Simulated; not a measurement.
# Which band structure is which?

Ga₂SeS and Ga₂TeS in single layers of one structure, both computed with PBE. They differ in one element alone, Se and Te, which stand in one column of the periodic table. Each panel has its zero at its own valence-band top.

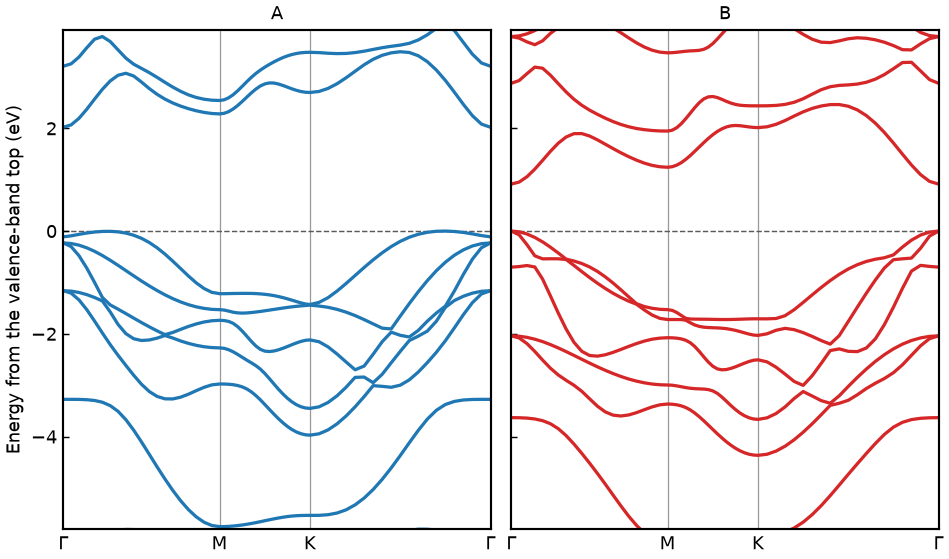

**Which panel shows which compound? The gap falls down the column in these runs.**

A is Ga₂SeS and B is Ga₂TeS.

| compound | a (Å) | gap on the path (eV) | kind | valence top | conduction bottom |
| --- | --- | --- | --- | --- | --- |
| Ga₂SeS | 3.72 | 2.02 | indirect | between Γ and K (about 25 % of the way from Γ) | Γ |
| Ga₂TeS | 3.90 | 0.92 | direct | Γ | Γ |

Ga₂SeS is indirect and Ga₂TeS is direct. Spin–orbit coupling is left out, which matters most for the heaviest of them.

Measured cost of the runs behind these results (SCF and bands, PBE, 4 atoms, k-mesh 8×8×1, cutoff 420 eV), all on 4 threads of AMD EPYC 9R45 (Zen 5), shared host:

| formula | wall time |
| --- | --- |
| Ga2SeS | 3.5 s |
| Ga2TeS | 3.8 s |
